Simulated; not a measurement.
# Band structure of ZrBr

A slab with the composition ZrBr, 24.9 Å thick; a = 3.354 Å in the plane. These bands were calculated with the PBEsol functional and spin–orbit coupling (a plane-wave cutoff of 420 eV and 12 × 12 × 1 k-points). Zero is the Fermi level.

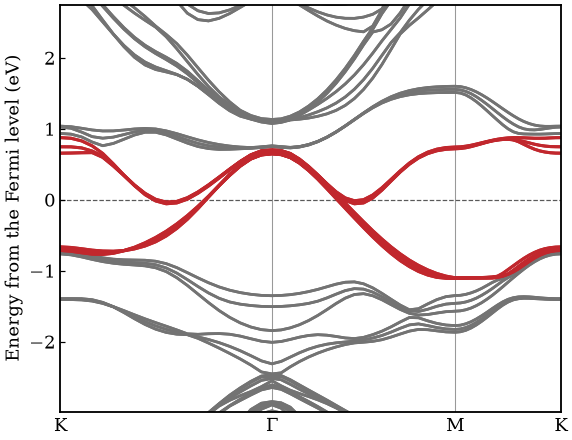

Six bands cross the Fermi level on these lines, each for both spins, so there is no gap. The lowest of them runs from −1.11 eV at M to 0.65 eV at Γ. Another, higher up, runs from −1.10 eV at M to 0.65 eV at Γ.

Measured cost: 15 min on 4 threads of Arm Neoverse V1, shared host (SCF and bands, PBEsol, spin-orbit, ZrBr, 12 atoms, k-mesh 12×12×1, cutoff 420 eV).
